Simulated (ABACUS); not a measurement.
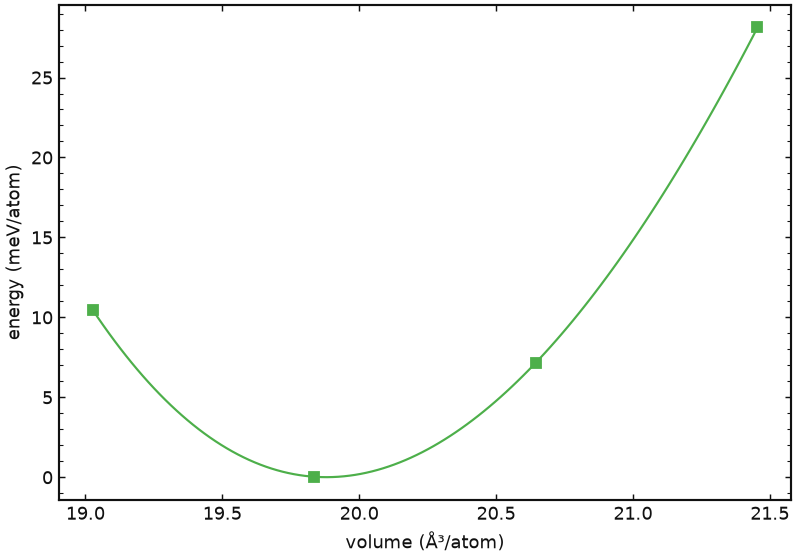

The figure shows the energy against volume for GaP, space group F-43m (No. 216).

The given structure:
```cif
data_structure
_symmetry_space_group_name_H-M 'P 1'
_symmetry_Int_Tables_number 1
_cell_length_a 3.8541
_cell_length_b 3.8541
_cell_length_c 3.8541
_cell_angle_alpha 60.000
_cell_angle_beta 60.000
_cell_angle_gamma 60.000
_cell_volume 40.48
loop_
_atom_site_label
_atom_site_type_symbol
_atom_site_fract_x
_atom_site_fract_y
_atom_site_fract_z
_atom_site_occupancy
Ga1 Ga 0.00000 0.00000 0.00000 1
P1 P 0.75000 0.75000 0.75000 1
```

Computed with ABACUS 3.10.1: DFT in plane waves or numerical atomic orbitals with pseudopotentials, no spin polarisation; energies at scaled volumes of the given cell, shape and fractions fixed, counted from the fit's minimum, third-order Birch-Murnaghan fit. Level: SCAN.

k mesh 5×5×5; occupations Fermi–Dirac; smearing width 0.05 eV; potentials SG15 ONCV 1.2 PBE; wave cutoff 1279 eV; density cutoff 5116 eV; program settings basis pw.

This calculation gives: equilibrium volume 19.88 Å³/atom and bulk modulus 83.9 GPa.

Now the level changes from SCAN to r2SCAN. The second calculation uses k mesh 5×5×5. How do these quantities change?

The equilibrium volume hardly changes (19.88 and 19.90 Å³/atom) and the bulk modulus rises from 83.9 to 94.0 GPa (+12 %).

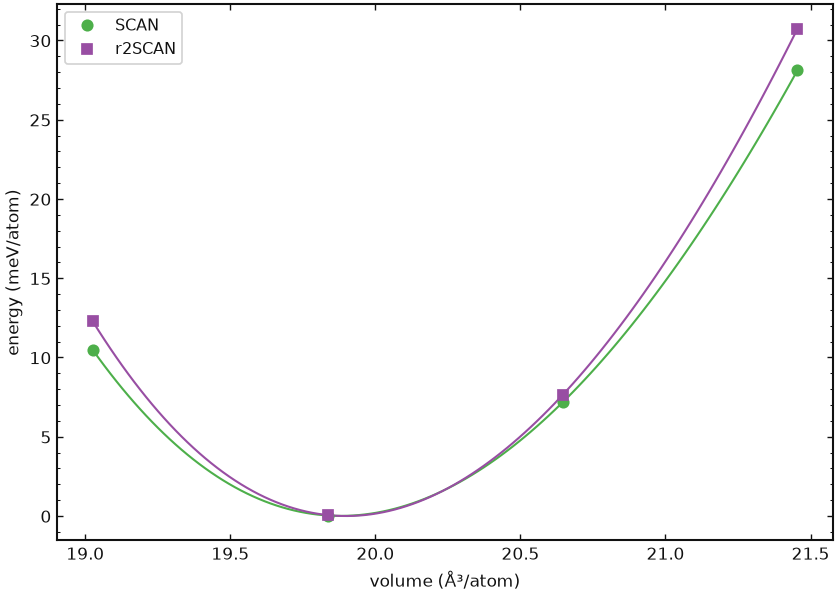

The two results together.

V0 and the bulk modulus come from third-order Birch–Murnaghan fits.

Wall times with 2 atoms in the input, where recorded: SCAN equation of state (4 runs), 12 to 13 s each on 4 MPI ranks of Intel Xeon Platinum 8488C (Sapphire Rapids); r2SCAN equation of state (4 runs), 17 to 19 s each on 4 MPI ranks of Intel Xeon 6975P-C (Granite Rapids). Each time covers all that its run computed. The hosts were shared, so the times are rough.
